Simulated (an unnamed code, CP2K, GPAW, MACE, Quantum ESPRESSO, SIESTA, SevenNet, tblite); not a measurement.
## Running Ta2H10C4Cl8O3 (P2_1/c) (108 atoms) with tblite

Wanted: tblite inputs and outputs for Ta2H10C4Cl8O3 (P2_1/c) (108 atoms), checked against a plane-wave reference.

Calculated with tblite 0.8.0; the method is named at each step.

### Step 1. Starting point

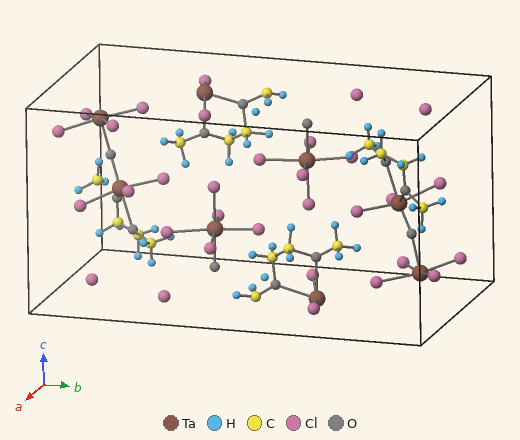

Start, viewed from a free direction; tantalum brown, hydrogen blue, carbon yellow, chlorine pink, oxygen grey. Bonds to atoms that aren't drawn are left out.

The cell holds 108 atoms: 8 Ta, 40 H, 16 C, 32 Cl and 12 O. Cell: a = 6.639 Å, b = 26.008 Å, c = 10.653 Å, α = 90.0°, β = 114.3°, γ = 90.0°. It derives from Ta2H10C4Cl8O3 (P2_1/c), repeated 1×1×1. Ta2H10C4Cl8O3, space group P2_1/c, structure from the Crystallography Open Database, 1 x 1 x 1 conventional cells; every coordinate displaced by a Gaussian of 0.02 Å; bonds to H set to neutron lengths (C-H 1.089, N-H 1.015, O-H 0.983, B-H 1.19 Å) where the listed ones are shorter. Then every atom was moved at random, 0.05 Å r.m.s. a Cartesian component (hydrogen 0.6 of that).

The yardstick, on the same geometry:

| Quantity | Value |
| --- | --- |
| method | Kohn-Sham DFT, PBE, PAW, plane waves (unnamed code); cutoff 420 eV, Γ point, fermi-dirac smearing of 0.05 eV; PAW set soft_2 |
| r.m.s. force component | 1.993 eV/Å |
| longest force | 11.93 eV/Å |
| pressure | 4.276 GPa |
| gap (highest filled to lowest empty level) | 2.143 eV |
| SCF cycles | 11 |
| time | 25 s on 4 threads of Arm Neoverse V1, shared host |
| CPU time | 97 s |

### Step 2. GFN1-xTB

Method: GFN1-xTB tight binding, diagonalisation.

Contents of run.py:

```python
import numpy as np
from ase.io import read
from tblite.ase import TBLite

atoms = read("structure.xyz")
atoms.calc = TBLite(method="GFN1-xTB", electronic_temperature=580, accuracy=1.0, max_iterations=250, mixer_damping=0.1, verbosity=1)
energy = atoms.get_potential_energy()
forces = atoms.get_forces()
print(f"energy {energy:.6f} eV")
print("forces (eV/A)")
for i, (a, f) in enumerate(zip(atoms, forces)):
    print(f"{i:4d} {a.symbol:2s} {f[0]:10.5f} {f[1]:10.5f} {f[2]:10.5f}")
stress = -atoms.get_stress(voigt=False) * 160.21766
print("stress (GPa, compression positive)")
for row in stress:
    print(" ".join(f"{x:10.4f}" for x in row))
print("charges (e)")
print(np.array2string(atoms.get_charges(), precision=4, suppress_small=True, max_line_width=110, threshold=100000))
```

Contents of structure.xyz:

```xyz
108
Lattice="6.63880 0.00000 0.00000 0.00000 26.00830 0.00000 -4.37581 0.00000 9.71248" Properties=species:S:1:pos:R:3 pbc="T T T"
Ta 2.20627 23.28445 1.57196
Ta 2.16407 10.20228 3.22406
Ta 0.12604 2.81748 8.11808
Ta -0.04897 15.81383 6.44180
Ta 1.19490 22.35491 5.08847
Ta -1.06461 9.32189 9.41741
Ta 1.11759 3.61775 4.56292
Ta 3.32022 16.76937 0.21125
H 1.74428 25.85017 5.77611
H -1.70709 12.80779 8.73599
H 0.55233 0.18830 3.87722
H 3.92276 13.18829 0.95037
H 2.87864 24.95704 4.71240
H 1.54720 11.96668 0.11694
H -0.61759 1.07388 4.95327
H 0.66750 14.04864 9.62536
H 3.42626 25.33286 6.33759
H -3.31016 12.43665 8.22113
H -1.15616 0.54071 3.42054
H 5.59578 13.54096 1.49902
H 0.84497 24.53181 7.77795
H -0.61589 11.54352 6.77416
H 1.43854 1.55348 1.93230
H 2.91741 14.45775 2.92278
H 2.43282 24.51412 8.27105
H -2.40327 11.53312 6.33730
H -0.18782 1.52903 1.41550
H 4.62841 14.56647 3.42559
H 2.44930 22.09093 8.32126
H -2.45308 9.04855 6.23522
H -0.11500 3.92465 1.43453
H 4.62606 17.04870 3.41209
H 1.12043 22.58301 9.23511
H -1.00893 9.54635 5.33604
H 1.23007 3.47471 0.56973
H 3.21104 16.42502 4.37217
H 1.03493 19.84901 7.64382
H -0.90777 6.90963 6.95093
H 1.28932 6.17255 1.97396
H 3.24363 19.09477 2.85178
H -0.66027 20.30728 7.27436
H 0.72464 7.23291 7.39168
H 2.93476 5.77098 2.50572
H 1.52905 18.85108 2.35838
H -0.04055 20.69480 8.80378
H 0.17151 7.67947 5.77193
H 2.30110 5.30335 0.93240
H 2.06559 18.35900 3.99125
C 2.51919 25.14274 5.78165
C -2.60451 12.07773 8.70899
C -0.37330 0.80730 3.98387
C 4.74827 14.00105 0.95678
C 1.70426 23.93804 7.77465
C -1.55532 10.83610 6.88683
C 0.48775 2.13008 2.05574
C 3.86564 15.12903 2.86810
[... 48 atom lines left out ...]
O 0.63809 21.81680 7.20316
O -0.58599 8.89744 7.25581
O 1.65917 4.10801 2.45124
O 2.81671 17.11190 2.42220
```

Launch:

```console
> OMP_NUM_THREADS=1 python run.py > output.txt
```

Log:

```text
------------------------------------------------------------
  cycle        total energy    energy error   density error
------------------------------------------------------------
      1     -263.7115775929  -2.6468271E+02   6.6699104E-01
      2     -264.4453967926  -7.3381920E-01   5.7517043E-01
      3     -261.9808247926   2.4645720E+00   4.0495552E-01
      4     -242.3917172937   1.9589107E+01   8.0078987E-01
      5     -239.2940658317   3.0976515E+00   8.0656093E-01
      6     -242.3583707993  -3.0643050E+00   7.8263589E-01
      7     -249.1886640191  -6.8302932E+00   6.0405898E-01
      8     -254.0274322146  -4.8387682E+00   4.5120068E-01
      9     -257.0651770172  -3.0377448E+00   3.8425937E-01
     10     -257.2787639060  -2.1358689E-01   3.7705025E-01
     11     -257.1289487626   1.4981514E-01   3.8104572E-01
     12     -257.0222349441   1.0671382E-01   3.6502620E-01
     13     -265.7603743883  -8.7381394E+00   8.1938080E-02
     14     -265.7233306598   3.7043728E-02   1.0639905E-01
     15     -265.7832725806  -5.9941921E-02   8.1655695E-02
     16     -265.7792194063   4.0531743E-03   8.2227282E-02
     17     -265.8225733125  -4.3353906E-02   4.7362818E-02
     18     -265.8195284064   3.0449061E-03   4.5629658E-02
     19     -265.8459269941  -2.6398588E-02   4.0623592E-02
     20     -265.8575585055  -1.1631511E-02   3.5061588E-02
     21     -265.8702480250  -1.2689520E-02   2.6122653E-02
     22     -265.8871886908  -1.6940666E-02   1.4506405E-02
     23     -265.8882398603  -1.0511696E-03   1.2595752E-02
     24     -265.8925986268  -4.3587665E-03   6.4642974E-03
[...]
36     -265.8942118868  -1.1286364E-06   2.5057816E-04
     37     -265.8942141273  -2.2405265E-06   1.3769360E-04
     38     -265.8942145939  -4.6657431E-07   9.5023497E-05
     39     -265.8942149390  -3.4507599E-07   6.5556076E-05
     40     -265.8942151494  -2.1037550E-07   4.1563944E-05
     41     -265.8942151677  -1.8313756E-08   2.8025789E-05
     42     -265.8942151711  -3.3876404E-09   2.4330133E-05
     43     -265.8942151756  -4.5190518E-09   1.7386565E-05
------------------------------------------------------------
energy -7235.350131 eV
forces (eV/A)
   0 Ta    0.07058   -1.54270    1.47033
   1 Ta    1.42806    0.07880   -0.49160
   2 Ta   -1.33110   -1.30939   -1.28160
   3 Ta    0.24832   -0.26110    0.66043
   4 Ta   -1.87391   -1.11591    1.36726
   5 Ta    0.37142    0.85538    0.55216
   6 Ta   -0.04165    1.33295    1.52260
   7 Ta   -0.54517   -1.04416    1.32303
   8 H    -0.82016    1.03574    0.36760
   9 H    -1.19119   -0.93780   -0.38662
  10 H    -1.02443    0.35523    0.14460
  11 H     0.90966    0.63906    0.11322
  12 H    -0.76385   -0.25203    1.30357
  13 H    -0.10728   -0.13961   -1.46955
  14 H    -0.41193    0.33689    1.95456
  15 H     0.12482    0.72289   -0.25708
  16 H     0.07952    0.80991    0.32538
  17 H    -6.59444    2.70416   -4.83139
  18 H    -2.72588   -1.03373   -2.16328
  19 H    -0.12094    0.48274    0.17337
  20 H    -2.27680    0.90989    0.70952
  21 H    -1.21326   -1.69703    0.69475
  22 H     0.08877    0.09285    0.42465
  23 H     0.94690    1.14788    0.04227
[...]
100 O     1.68639    1.02757   -3.78362
 101 O    -0.02446    2.36130   -0.81447
 102 O    -2.28599   -3.65310    3.54793
 103 O    -0.59241    4.07797    1.22980
 104 O     1.30136    1.34366    3.23065
 105 O     0.25035   -2.81051    0.13090
 106 O    -1.14694    0.89487   -0.29644
 107 O     0.31421    0.37438    1.21011
stress (GPa, compression positive)
   -0.5204    -0.9595     0.2160
   -0.9595    -0.5762     0.4151
    0.2160     0.4151    -1.0021
charges (e)
[ 1.4799  1.4968  1.511   1.5264  1.6676  1.7     1.6901  1.6337  0.0582  0.0472  0.0681  0.0212  0.0697
  0.0728  0.096   0.0599  0.0783  0.0803  0.087   0.0483  0.0644  0.0692  0.0451  0.0701  0.0602  0.0542
  0.0557  0.0686  0.0695  0.0702  0.0774  0.0762  0.0612  0.0607  0.0696  0.0766  0.0507  0.0777  0.0595
  0.0493  0.0664  0.0737  0.081   0.0658  0.0612  0.0669  0.0518  0.0462  0.1525  0.1653  0.1522  0.1877
  0.1831  0.1865  0.2048  0.1927  0.1689  0.1904  0.1664  0.171   0.1575  0.1431  0.1556  0.1595 -0.319
 -0.2747 -0.4439 -0.3902 -0.3147 -0.3794 -0.4318 -0.4003 -0.3654 -0.4891 -0.4291 -0.3952 -0.4575 -0.4599
 -0.2461 -0.3456 -0.3376 -0.2472 -0.3522 -0.3617 -0.4664 -0.455  -0.3842 -0.4369 -0.3392 -0.4005 -0.3756
 -0.3622 -0.3241 -0.3236 -0.3655 -0.2473 -0.6621 -0.6548 -0.6669 -0.6552 -0.4269 -0.423  -0.4354 -0.4013
 -0.428  -0.4511 -0.4477 -0.4555]
```

Banners, paths, timers and routine set-up lines are dropped from the logs unmarked, and long logs keep their key lines alone; longer cuts are marked.

Against the reference:

```
r.m.s. force component                  : 1.944 eV/Å
r.m.s. difference of force components   : 462.2 meV/Å
longest difference of force vectors     : 2708 meV/Å
force difference over r.m.s. force      : 23.19 %
slope of forces against the reference's : 0.9491
correlation of force components         : 0.9727
pressure                                : -0.6996 GPa
pressure difference                     : -4.976 GPa
```

Length of the force difference by element (eV/Å):

| element | atoms | mean | most |
| --- | --- | --- | --- |
| C | 16 | 0.92 | 1.5 |
| Cl | 32 | 0.50 | 1.2 |
| H | 40 | 0.14 | 0.33 |
| O | 12 | 0.84 | 2.0 |
| Ta | 8 | 1.9 | 2.7 |

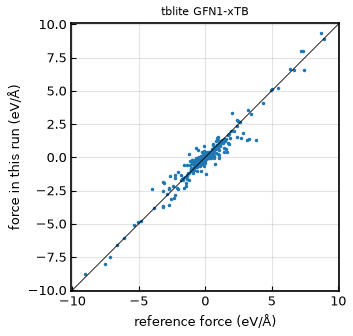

Force components against those of the reference; the line marks equality.

A closer look about O99, whose charge lies farthest from its element's mean: 13 atoms, nearest first, numbered in the order of the input, with positions taken from that point.

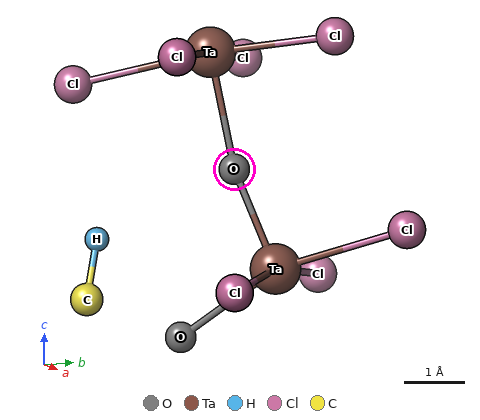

The atoms of the table, within 3.3 Å (arrows a, b, c point along x, y, z); some may hide others; the central atom is ringed.

| atom | x | y | z | distance (Å) | bonds | Mulliken charge (e) | Fx | Fy | Fz (eV/Å) |
| --- | --- | --- | --- | --- | --- | --- | --- | --- | --- |
| O99 | 0.00 | 0.00 | 0.00 | 0.00 | 2 | -0.67 | 0.44 | -0.21 | -0.50 |
| Ta7 | 0.61 | 0.51 | -1.62 | 1.81 | 6 | 1.69 | -0.04 | 1.33 | 1.52 |
| Ta3 | -0.38 | -0.29 | 1.93 | 1.99 | 6 | 1.51 | -1.33 | -1.31 | -1.28 |
| H15 | -1.13 | -2.03 | -1.23 | 2.63 | 1 | 0.10 | -0.41 | 0.34 | 1.95 |
| Cl79 | 0.78 | 1.50 | 2.27 | 2.83 | 1 | -0.25 | 1.08 | 1.82 | 0.72 |
| Cl83 | -2.30 | 0.97 | 1.53 | 2.92 | 1 | -0.35 | 0.01 | -0.16 | 0.23 |
| O103 | -0.35 | -0.82 | -2.83 | 2.97 | 3 | -0.44 | -2.29 | -3.65 | 3.55 |
| Cl91 | -1.21 | 1.91 | -2.00 | 3.02 | 1 | -0.38 | 0.38 | 0.02 | -0.07 |
| Cl67 | -1.56 | -2.30 | 1.33 | 3.08 | 1 | -0.44 | 0.26 | 0.20 | 0.02 |
| Cl87 | 2.42 | -0.86 | -1.73 | 3.10 | 1 | -0.38 | 0.24 | -0.52 | -0.01 |
| Cl75 | 1.56 | -1.57 | 2.17 | 3.10 | 1 | -0.43 | -0.06 | -0.32 | 0.07 |
| Cl95 | 2.01 | 2.34 | -0.87 | 3.20 | 1 | -0.37 | -0.96 | -0.92 | -0.35 |
| C51 | -0.88 | -2.30 | -2.20 | 3.30 | 4 | 0.15 | 5.14 | 3.32 | -1.05 |

Atoms are counted from 1 here, from 0 in the log.

Forces lie 23 % from the reference's.

### Step 3. Results

```
force difference from the reference : tblite GFN1-xTB, 23 %
```

Tight binding differs by 23 % (tblite GFN1-xTB); it is another model, with fitted parameters of its own, and the xTB methods hold dispersion. Its pressure misses by -5.0 GPa. Periodic xTB results under one method name differ between programs and library versions. The reference's PBE has no dispersion term, which matters for the binding between molecules or layers. The published positions, changed by the recipe (random displacements or longer bonds to H), lie far from the minimum at this level of theory. The reference's pressure of 4.3 GPa belongs to a cell and atoms that aren't relaxed at this level. The electronic-structure runs sample only Γ, in a cell whose shortest periodic width is 6 Å. Spin–orbit coupling is left out, which matters for the levels of the heavy elements.

[Also dropped from logs without a mark: logging warnings of Python, and SIESTA's first energy breakdown and zero terms.]

[Logs are printed without paths, hosts, clocks, repeated set-up lines and the standing remarks that a program may print on its own settings, such as how far it seeks lower states.]

[Hosts, paths, dates, database ids (printed as entryN), source tags and the programs' standing remarks are cut or masked in the printed files.]

[This study's Quantum ESPRESSO runs used version 7.5.]
